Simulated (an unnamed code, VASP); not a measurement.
## BN (Qingsongite) in two plane-wave programs

One calculation is typed for both programs; each brings its own data sets and cutoff. How far apart do they land? The cell comes out of the VASP series on this material, whose earlier steps may have relaxed, scaled or displaced it; both programs get it as it stands.

Calculated with the unnamed code; plane waves, with VASP 6.6.1 beside it; relaxation of cell and atoms at r2SCAN and relaxation of cell and atoms at BLYP.

### 1. The starting structure

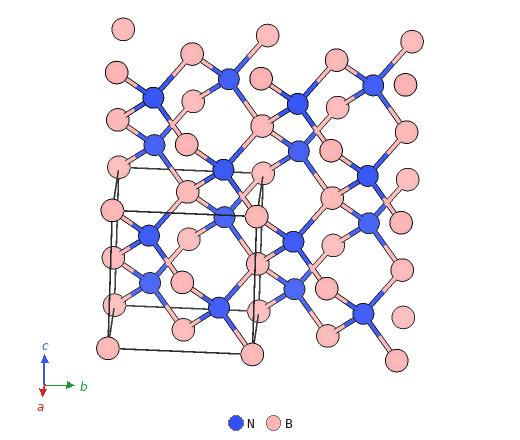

Start, viewed slightly off an axis; nitrogen blue, boron pink. 1×2×2 cells are drawn. This picture shows the conventional cell, with its axes. Bonds to atoms that aren't drawn are left out. Some periodic images of atoms are drawn too.

As a file:

```cif
data_structure
_symmetry_space_group_name_H-M 'P 1'
_symmetry_Int_Tables_number 1
_cell_length_a 2.5551
_cell_length_b 2.5551
_cell_length_c 2.5551
_cell_angle_alpha 60.000
_cell_angle_beta 60.000
_cell_angle_gamma 60.000
_cell_volume 11.80
loop_
_atom_site_label
_atom_site_type_symbol
_atom_site_fract_x
_atom_site_fract_y
_atom_site_fract_z
_atom_site_occupancy
N1 N 0.75000 0.75000 0.75000 1
B2 B 0.00000 0.00000 0.00000 1
```

### 2. VASP: relaxation of cell and atoms, r2SCAN

The relaxed volume is the usual yardstick between codes: its relative difference is about their pressure difference at one cell divided by the bulk modulus.

Lines of VASP's logs that name or quote its potential files are left out.

The input, INCAR:

```
SYSTEM = BN
PREC = Accurate
ENCUT = 520
EDIFF = 1E-06
NELM = 100
ISMEAR = 0
SIGMA = 0.03
LREAL = .FALSE.
ALGO = Normal
METAGGA = R2SCAN
LASPH = .TRUE.
NBANDS = 10
LORBIT = 11
LWAVE = .FALSE.
LCHARG = .FALSE.
KPAR = 8
IBRION = 2
NSW = 50
ISIF = 3
EDIFFG = -0.006
```

The input, POSCAR:

```
BN
1.0
    0.0000000000      1.8067415948      1.8067415948
    1.8067415948      0.0000000000      1.8067415948
    1.8067415948      1.8067415948      0.0000000000
N B
1 1
Direct
    0.7500000000      0.7500000000      0.7500000000
    0.0000000000      0.0000000000      0.0000000000
```

The input, KPOINTS:

```
Automatic mesh
0
Gamma
10 10 10
0 0 0
```

Potentials, in the order of the species: N and B (PBE family, release 64).

Started as:

```bash
mpirun -np 8 vasp_std
```

Numbers of over 12 decimals in the logs are rounded to 6 here.

Log:

```text
[banner, memory and clock lines left out]
running    8 mpi-ranks, on    1 nodes
 distrk:  each k-point on    1 cores,    8 groups
 distr:  one band on    1 cores,    1 groups

 POSCAR found type information on POSCAR N B
 POSCAR found :  2 types and       2 ions
|                                                                             |
|           W    W    AA    RRRRR   N    N  II  N    N   GGGG   !!!           |
|           W    W   A  A   R    R  NN   N  II  NN   N  G    G  !!!           |
|           W    W  A    A  R    R  N N  N  II  N N  N  G       !!!           |
|           W WW W  AAAAAA  RRRRR   N  N N  II  N  N N  G  GGG   !            |
|           WW  WW  A    A  R   R   N   NN  II  N   NN  G    G                |
|           W    W  A    A  R    R  N    N  II  N    N   GGGG   !!!           |
|                                                                             |
|     For optimal performance we recommend to set                             |
|       NCORE = 2 up to number-of-cores-per-socket                            |
|     NCORE specifies how many cores store one orbital (NPAR=cpu/NCORE).      |
|     This setting can greatly improve the performance of VASP for DFT.       |
|     The default, NCORE=1 might be grossly inefficient on modern             |
|     multi-core architectures or massively parallel machines. Do your        |
|     Unfortunately you need to use the default for GW and RPA                |
|     calculations (for HF NCORE is supported but not extensively tested      |
|     yet).                                                                   |
|                                                                             |

|                                                                             |
|               ----> ADVICE to this user running VASP <----                  |
|                                                                             |
|     You enforced a specific xc type in the INCAR file but a different       |
|     [... a line on the potential file left out ...]
|     I HOPE YOU KNOW WHAT YOU ARE DOING!                                     |
|                                                                             |

 LDA part: xc-table for (None), standard interpolation
 POSCAR, INCAR and KPOINTS ok, starting setup
 FFT: planning ... GRIDC
 FFT: planning ... GRID_SOFT
 FFT: planning ... GRID
 WAVECAR not read
 entering main loop
       N       E                     dE             d eps       ncg     rms          rms(c)
DAV:   1     0.749745626742E+01    0.74975E+01   -0.50819E+03   980   0.812E+02
DAV:   2    -0.219106055954E+02   -0.29408E+02   -0.28461E+02  1080   0.179E+02
DAV:   3    -0.224164938950E+02   -0.50589E+00   -0.50527E+00  1094   0.214E+01
DAV:   4    -0.224171689522E+02   -0.67506E-03   -0.67504E-03  1034   0.836E-01
DAV:   5    -0.224171696877E+02   -0.73553E-06   -0.73549E-06  1074   0.279E-02    0.662E+00
DAV:   6    -0.191763995244E+02    0.32408E+01   -0.19447E+00   980   0.875E+00    0.358E+00
DAV:   7    -0.191725143163E+02    0.38852E-02   -0.26775E-01   972   0.412E+00    0.185E+00
DAV:   8    -0.191722391499E+02    0.27517E-03   -0.45107E-02   984   0.148E+00    0.168E-01
DAV:   9    -0.191717388732E+02    0.50028E-03   -0.61442E-03  1112   0.570E-01    0.965E-02
DAV:  10    -0.191717380913E+02    0.78193E-06   -0.43430E-04  1026   0.175E-01    0.312E-02
DAV:  11    -0.191717392571E+02   -0.11659E-05   -0.42187E-05  1038   0.537E-02    0.834E-03
DAV:  12    -0.191717401775E+02   -0.92037E-06   -0.11884E-06   614   0.106E-02
   1 F= -.19171740E+02 E0= -.19171740E+02  d E =-.191717E+02
 curvature:   0.00 expect dE= 0.000E+00 dE for cont linesearch  0.000E+00
 trial: gam= 0.00000 g(F)=  0.260E-48 g(S)=  0.812E-05 ort = 0.000E+00 (trialstep = 0.100E+01)
 search vector abs. value=  0.812E-05
 reached required accuracy - stopping structural energy minimisation
```

OUTCAR, selected parts (step 2):

```text
ion  position               nearest neighbor table
   1  0.750  0.750  0.750-   2 1.56   2 1.56   2 1.56   2 1.56
   2  0.000  0.000  0.000-   1 1.56   1 1.56   1 1.56   1 1.56

  LATTYP: Found a face centered cubic cell.
 ALAT       =     3.6134831896

 Subroutine GETGRP returns: Found 24 space group operations
 (whereof 24 operations were pure point group operations)

The static configuration has the point symmetry T_d .

 Found     47 irreducible k-points:

   k-points           NKPTS =     47   k-points in BZ     NKDIM =     47   number of bands    NBANDS=     10

   dimension x,y,z NGX =    20 NGY =   20 NGZ =   20
   dimension x,y,z NGXF=    40 NGYF=   40 NGZF=   40

   ENCUT  =  520.0 eV  38.22 Ry    6.18 a.u.   4.75  4.75  4.75*2*pi/ulx,y,z

   NELECT =       8.0000    total number of electrons

 k-points in reciprocal lattice and weights: Automatic mesh
   0.00000000  0.00000000  0.00000000       0.001
   0.10000000  0.00000000  0.00000000       0.008
   0.20000000  0.00000000  0.00000000       0.008
   0.30000000  0.00000000  0.00000000       0.008
   0.40000000  0.00000000  0.00000000       0.008
   0.50000000  0.00000000  0.00000000       0.004
   0.10000000  0.10000000  0.00000000       0.006
   0.20000000  0.10000000  0.00000000       0.024
   0.30000000  0.10000000  0.00000000       0.024
[...]
-0.30000000  0.40000000  0.20000000       0.024
  -0.30000000  0.50000000  0.20000000       0.012

 average (electrostatic) potential at core
       1 -63.2585       2 -25.9516

 E-fermi :   7.4329

 k-point     1 :       0.0000    0.0000    0.0000
  band No.  band energies     occupation
      1     -14.0476      2.00000
      2       7.2584      2.00000
      3       7.2584      2.00000
      4       7.2584      2.00000
      5      16.7904      0.00000
      6      16.7904      0.00000
      7      16.7904      0.00000
      8      18.3419      0.00000
      9      33.4150      0.00000
    ...

 k-point     2 :       0.1000    0.0000    0.0000
  band No.  band energies     occupation
      1     -13.7957      2.00000
      2       5.9313      2.00000
      3       6.9963      2.00000
      4       6.9963      2.00000
      5      17.0792      0.00000
      6      17.1944      0.00000
      7      17.1944      0.00000
      8      19.1783      0.00000
      9      33.1235      0.00000
    ...

 k-point     3 :       0.2000    0.0000    0.0000
  band No.  band energies     occupation
      1     -13.0554      2.00000
      2       3.0923      2.00000
      3       6.4043      2.00000
      4       6.4043      2.00000
      5      17.4415      0.00000
      6      18.0291      0.00000
      7      18.0291      0.00000
      8      20.9720      0.00000
      9      31.9809      0.00000
    ...

  Total       -0.0105929     -0.0105929     -0.0105929      0.0000000     -0.0000000      0.0000000
  in kB       -1.4388290     -1.4388290     -1.4388290      0.0000000     -0.0000000      0.0000000
  external PRESSURE =      -1.4388290 kB  Pullay stress =       0.0000000 kB

  energy-cutoff  :      520.00
  volume of cell :       11.80
      direct lattice vectors                 reciprocal lattice vectors
     0.000000000  1.806741595  1.806741595    -0.276741290  0.276741290  0.276741290
     1.806741595  0.000000000  1.806741595     0.276741290 -0.276741290  0.276741290
     1.806741595  1.806741595  0.000000000     0.276741290  0.276741290 -0.276741290

 POSITION                                       TOTAL-FORCE (eV/Angst)
 -----------------------------------------------------------------------------------
      2.71011      2.71011      2.71011        -0.000000     -0.000000      0.000000
      0.00000      0.00000      0.00000         0.000000      0.000000     -0.000000
 -----------------------------------------------------------------------------------
    total drift:                               -0.000000     -0.000000     -0.000000

  FREE ENERGIE OF THE ION-ELECTRON SYSTEM (eV)
  ---------------------------------------------------
  free  energy   TOTEN  =       -19.1717401775 eV

  energy  without entropy=      -19.1717401775  energy(sigma->0) =      -19.17174018

 reached required accuracy - stopping structural energy minimisation

 total charge
# of ion       s       p       d       tot
------------------------------------------
    1        1.228   2.790   0.000   4.019
    2        0.681   1.339   0.000   2.020
--------------------------------------------------
tot          1.909   4.129   0.000   6.039

[... 3 further parts left out ...]
```

### 3. The unnamed code: relaxation of cell and atoms, r2SCAN

The unnamed code runs on its default PAW (the set named soft_2) files.

The same cell, functional, mesh and smearing now go to the unnamed code, which takes its cutoff from its data sets.

The input, input.yaml:

```yaml
crystal:
  lattice:
    - [0.0, 1.8067415948, 1.8067415948]
    - [1.8067415948, 0.0, 1.8067415948]
    - [1.8067415948, 1.8067415948, 0.0]
  atoms:
    - { symbol: "N", position: [0.75, 0.75, 0.75] }
    - { symbol: B, position: [0.0, 0.0, 0.0] }
hamiltonian:
  xc: r2scan
  pseudopotentials: { kind: paw }
kpoints:
  mp_grid: { grid: [10, 10, 10] }
scf:
  occupations: { method: gaussian, width: 0.03 }
relax:
  f_tol: 0.01
  max_steps: 60
  cell: { stress_tol: 0.05 }
output:
  forces: true
  stress: true
```

Started as:

```bash
dft run input.yaml --threads 4 --pin off --max-ram 9216MiB --backend cpu --events-out ev --progress --plain --runs-dir out
```

Log:

```text
Engine: dft, aarch64-unknown-linux-gnu
Pseudopotentials: kind: paw
Pseudopotential: N, paw, valence charge 5, recommended cutoff 500 eV (meta_gga), N.paw
Pseudopotential: B, paw, valence charge 3, recommended cutoff 500 eV (meta_gga), B.paw
Functional definition: r2SCAN
  parameter k0 = 0.174
  parameter k1 = 0.065
  parameter a1 = 4.9479
  exchange = r2scan_x(k0 = k0, k1 = k1, a1 = a1)
  correlation = r2scan_c
Crystal: 2 atoms, lattice volume = 11.796 Å³
Basis set: ecut = 500 eV, 307 PW (Γ), exchange–correlation on 80×80×80 points (64 copies of the dense FFT grid, shifted against one another)
Bands: 8, of which v1, the nominal top of the filled ones, is band 4 counted from 1 (3 counted from 0)
Symmetry: 24 space group operations
Space group: F-43m (ITA 216), of the structure as read, at distance tolerance 2.3e-5 Å
k-points: 47 of 1000 (time reversal used)
Non-local potential: N, projectors of the file, l = 0: 2, l = 1: 2, l = 2: 1
Non-local potential: B, projectors of the file, l = 0: 2, l = 1: 2, l = 2: 1
PAW form: soft (Blöchl's): semilocal exchange-correlation on the pseudo side does not see the compensation charge
PAW frozen core: N, regenerated for the run's functional (the file was generated under x = pbe(κ = 0.804, μ = 0.219515), c = pbe(β = 0.066725))
PAW frozen core: B, regenerated for the run's functional (the file was generated under x = pbe(κ = 0.804, μ = 0.219515), c = pbe(β = 0.066725))
PAW one-centre angular grid: N, 302 points (default); XC on 160 Gauss nodes
PAW one-centre angular grid: B, 302 points (default); XC on 160 Gauss nodes
Initial density: superposition of atomic densities (neutral atoms: chi_scale 0, normalization atom), corrected by the library's trained network
Initial wavefunctions: pseudopotential atomic-orbital guess
Functional: x = r2scan, c = r2scan; τ floored in thin density (d = 2e-4 eV/Å³)
SCF iter   1: F=—  HF=-543.914528 eV  |F-HF|=—  |Δ(HF+E_count)|=         —  Δρ=1.17e-2  dr2=1.23e-2  dr2_τ=3.26e-1  ethr=1.77e-3  ⟨swp⟩=4.6  Hψ=2517  notcnv=0
preconditioner: auto → none  [insulator: Δε(μ)=4.943 eV  Ē_g=21.332 eV  σ=0.030 eV  W_gap=1.00  n_scr=0 (ndim 8)  ℏωp=30.6 eV  f_vac=0.000  D(μ)=0.00/eV (n_scr^D=0)  ε∞_Penn≈3.1]
SCF iter   2: F=—  HF=-544.006200 eV  |F-HF|=—  |Δ(HF+E_count)|=   9.17e-2  Δρ=6.52e-3  dr2=1.84e-3  dr2_τ=2.33e-4  ethr=1.54e-4  ⟨swp⟩=2.0  Hψ=1130  notcnv=0
SCF iter   3: F=—  HF=-544.006450 eV  |F-HF|=—  |Δ(HF+E_count)|=   2.50e-4  Δρ=1.62e-3  dr2=1.15e-4  dr2_τ=2.93e-5  ethr=2.30e-5  ⟨swp⟩=2.9  Hψ=667  notcnv=0
SCF iter   4: F=—  HF=-544.006465 eV  |F-HF|=—  |Δ(HF+E_count)|=   1.46e-5  Δρ=1.64e-4  dr2=1.68e-6  dr2_τ=1.79e-7  ethr=1.43e-6  ⟨swp⟩=2.0  Hψ=562  notcnv=0
SCF iter   5: F=—  HF=-544.006466 eV  |F-HF|=—  |Δ(HF+E_count)|=   9.84e-7  Δρ=6.35e-5  dr2=3.86e-7  dr2_τ=1.75e-8  ethr=2.10e-8  ⟨swp⟩=2.6  Hψ=564  notcnv=0
SCF iter   6: F=-544.006466 eV  HF=-544.006466 eV  |F-HF|=2.71e-9  |Δ(HF+E_count)|=   7.34e-9  Δρ=1.09e-5  dr2=1.03e-8  dr2_τ=2.50e-10  ethr=1.25e-9  ⟨swp⟩=4.0  Hψ=1128  notcnv=0
SCF 1 converged in 6 iterations: F = -544.006466 eV  dr2 = 1.03e-8
  greatest PAW one-centre occupation: 0.796 electrons in one spin orbital (limit 2), on the N atom at site 0 (counted from 0), in its partial waves of l = 0
relax step   1: F+E_penalty+E_count = -544.00646581 eV  Δ(F+E_penalty+E_count) = +0.000e0 eV  max|allowed force component| = 3.978e-16 eV/Å  Δτ_max = 0.0000 Å  P = -1.214 GPa  Ω = 11.796 Å³  (6 SCF iters, dr2 threshold 1.00e-7 eV, accepted)
[...]
relax step   2: F+E_penalty+E_count = -544.00659014 eV  Δ(F+E_penalty+E_count) = -1.243e-4 eV  max|allowed force component| = 9.714e-17 eV/Å  Δτ_max = 0.0000 Å  P = -0.505 GPa  Ω = 11.774 Å³  energy of the carried Pulay correction = +9.164e-6 eV  (4 SCF iters, dr2 threshold 2.00e-7 eV, accepted)
[...]
relax step   3: F+E_penalty+E_count = -544.00662068 eV  Δ(F+E_penalty+E_count) = -3.054e-5 eV  max|allowed force component| = 7.445e-17 eV/Å  Δτ_max = 0.0000 Å  P = -0.001 GPa  Ω = 11.759 Å³  energy of the carried Pulay correction = +1.568e-5 eV  (3 SCF iters, dr2 threshold 2.00e-7 eV, accepted)
[...]
relax step   4: F+E_penalty+E_count = -544.00660532 eV  Δ(F+E_penalty+E_count) = +1.536e-5 eV  max|allowed force component| = 6.765e-17 eV/Å  Δτ_max = 0.0000 Å  P = +0.001 GPa  Ω = 11.759 Å³  stress off target by 7.80e-4 GPa  SCF on the basis re-selected at this cell (its energy is not comparable with the rows above)  (5 SCF iters)
basis re-selected at this cell: Δ(F+E_penalty+E_count) = +1.536e-5 eV, ΔP = +0.002 GPa vs the last step (what re-selecting the basis moved, of the pressure what is left beyond the Pulay correction that the steps carried, after the strain that the cell walked since its last selection, with what the two solves' SCF thresholds leave and, on support functions, any second-order correction that the steps lacked; it is no m [...]
SCF converged after 5 iterations
Free energy (F): -544.006605 eV
Harris-Foulkes:  -544.006605 eV  (|F-HF|=3.41e-13)
Internal energy: -544.006605 eV  (E = F + TS)
E sigma→0 (E₀):  -544.006605 eV
Fermi energy:    13.580867 eV
--- Per-component energies (eV) ---
  E_band       = 22.323602
  E_kinetic    = 186.165696
  E_local      = -174.778288  (includes V_loc(G=0)·N_el)
  E_nonlocal   = 55.886199
  E_hartree    = 49.522941
  E_xc         = -92.366025
  E_vxc        = -127.840037  (∫ρ·V_xc dr)
  E_paw        = -209.481578  (= ΣΔE_a)
  E_vpaw       = -23.156373  (= ΣTr[D̂ρ^β])
  E_aug_tail   = 0.000018  (compensation charges beyond the density's cutoff)
  E_vtau       = 7.000505  (kinetic-family band-sum trace: ∫τ·v_τ [+ j·A + Jᵃ·Aᵃ] dr)
  E_ewald      = -358.907561
  E_core_change = -0.048007  (= ΣΔE_core)
  E_smearing   = -0.000000  (= −TS)
  E_closure    = 0.000000  (closes the sum)
  Σ components = -544.006605   (vs F -544.006605, Δ=0.00e0)
--- Forces (eV/Å), atoms counted from 1 ---
  atom   1  N      0.00000000     0.00000000    -0.00000000
  atom   2  B      0.00000000    -0.00000000     0.00000000
  max |Σ_I F_I| component: 1.20e-16 eV/Å
--- Stress (GPa, compression-positive) ---
        0.000780      -0.000000      -0.000000
       -0.000000       0.000780       0.000000
       -0.000000       0.000000       0.000780
  P = ⅓ Tr σ = 0.0008 GPa (0.008 kbar)
--- Relaxed structure (3 steps of the walk, 3 accepted, 1 SCFs on fresh bases) ---
  F+E_penalty+E_count = -544.00660532 eV   max|allowed force component| = 6.765e-17 eV/Å   (the final SCF, on the basis selected at the relaxed cell)
  cell:  # Å, volume = 11.7589 Å³
    - [0, 1.804867, 1.804867]
    - [1.804867, 0, 1.804867]
    - [1.804867, 1.804867, 0]
  atoms:
    - { symbol: N, position: [0.750000, 0.750000, 0.750000] }
    - { symbol: B, position: [0, 0, 0] }
```

The job ended after 1.5 s (4 threads of Arm Neoverse V1, shared host; peak memory 0.3 GiB).

### 4. Differences

Known differences besides the PAW data sets themselves: VASP keeps PBE cores, the unnamed code makes them for the functional; both relaxations stop at a tolerance, which leaves soft axes loose, and VASP keeps its plane-wave basis; the cutoff is 500 eV in the unnamed code and 520 eV in VASP; the unnamed code adds a Pulay correction to the stress that steers its cell, VASP none. Total energies have different zeros and are not compared.

Both answers:

| quantity | unnamed code | VASP | difference |
| --- | --- | --- | --- |
| volume (Å³) | 11.76 | 11.80 | -0.31 % |
| edge a after relaxation, in the typed setting (Å) | 2.553 | 2.555 | -0.10 % |

The walks stopped with 0.00 GPa left in the unnamed code and -0.14 GPa in VASP; each walk ends within a tolerance, so the volume difference is uncertain by about these residues over the bulk modulus, most in soft cells.

(Continued in part 2 of 2.)

[Lines on the potential files, build, host, timing and source positions are cut from VASP's logs without a mark.]

[Logs are printed without paths, hosts, clocks, repeated set-up lines and the standing remarks that a program may print on its own settings, such as how far it seeks lower states.]

[Hosts, paths, dates, database ids (printed as entryN), source tags and the programs' standing remarks are cut or masked in the printed files.]
